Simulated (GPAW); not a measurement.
# XANES of TiAg at the Ti L₃ edge

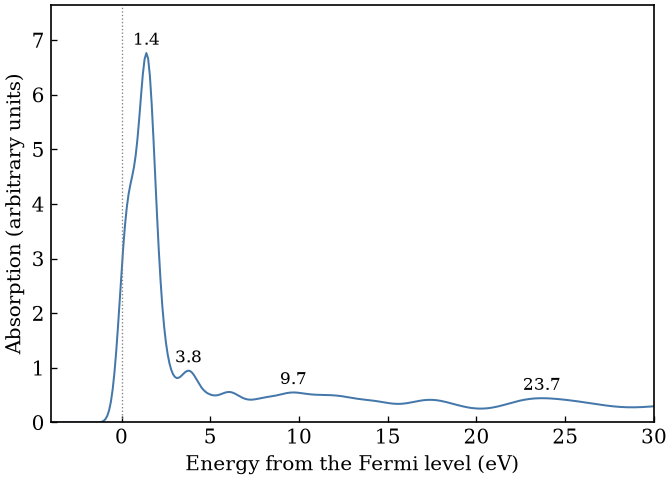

TiAg (space group P4/mmm, No. 123), a = 2.902 Å and c = 4.077 Å. Nearest to the absorbing atom are eight Ag at 2.89 Å and four Ti at 2.90 Å. The Ti L₃ edge was computed with PBE in GPAW, from dipole transitions into the empty bands. One of the 16 atoms of the repeated cell carries a core hole, and the excited electron sits in the lowest empty state. The lines are broadened by a Gaussian of 0.9 eV full width that widens to 3.5 eV at 25 eV.

From a 2p level the dipole rule allows empty d and s states of the Ti atom; the d states dominate as a rule. The curve peaks 1.4 eV above the Fermi level; further maxima stand at 3.8 eV, 9.7 eV, 17.4 eV and 23.7 eV (14 %, 8 %, 6 % and 7 % of its height). Half of the greatest height is reached at 0.1 eV. Only the L₃ part is shown: the L₂ edge isn't added. The coupling between the 2p hole and the 3d electrons, which reshapes the L edges of such metals, is left out. The cell is small for a core hole: its images are 7.1 Å away. Part of the fall towards the end of the range may be lost weight, since the method's partial waves grow incomplete there.

Measured cost of the runs behind these results (GPAW, PBE, TiAg, cutoff 430 eV), all on 4 MPI ranks of Intel Xeon 6975P-C (Granite Rapids), shared host:

| run | atoms | k-mesh | spectrum's k-mesh | empty bands | core hole | wall time |
| --- | --- | --- | --- | --- | --- | --- |
| SCF | 2 | 9×9×6 | – | – | – | 5.9 s |
| core-level spectrum | 16 | 4×4×4 | 5×5×5 | 206 | XCH | 9.8 min |
